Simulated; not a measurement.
# Tl on the Ge site in Ge₃N₄: how the atoms around it move

Tl on the Ge site in Ge₃N₄, a crystal with space group P6₃/m: charge state +1, in a supercell of 56 atoms whose total spin moment was set to 2 μB. The atoms were relaxed with PBEsol.

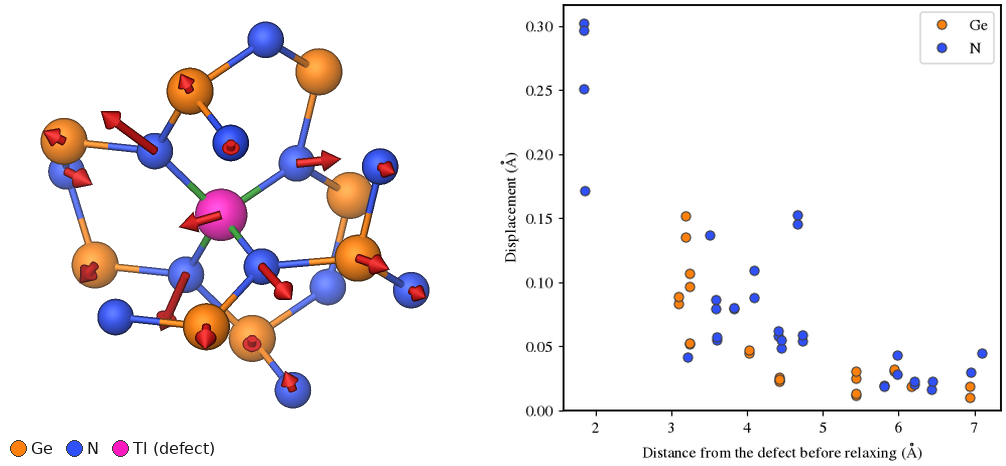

Left: the surroundings of the defect before relaxing, with arrows 5 times as long as the displacements. Right: how far each other atom moves.

The nearest neighbours of the Tl atom are four N. Their distance from it grows from 1.84 to 2.09 Å on average. They don't all do so alike: afterwards they lie between 2.06 and 2.13 Å away. Tl itself leaves the site's centre by 0.17 Å. The largest displacement of another atom is 0.30 Å; beyond 4.0 Å, half the shortest distance between a defect and its periodic image, no atom moves by more than 0.16 Å.

Measured cost: 2.2 min on 4 threads of Intel Xeon Platinum 8559C (Emerald Rapids), shared host (relaxation of atoms, PBEsol, spin-polarised, TlGe23N32, 56 atoms, charge +1, k-mesh 1×1×1, cutoff 420 eV).
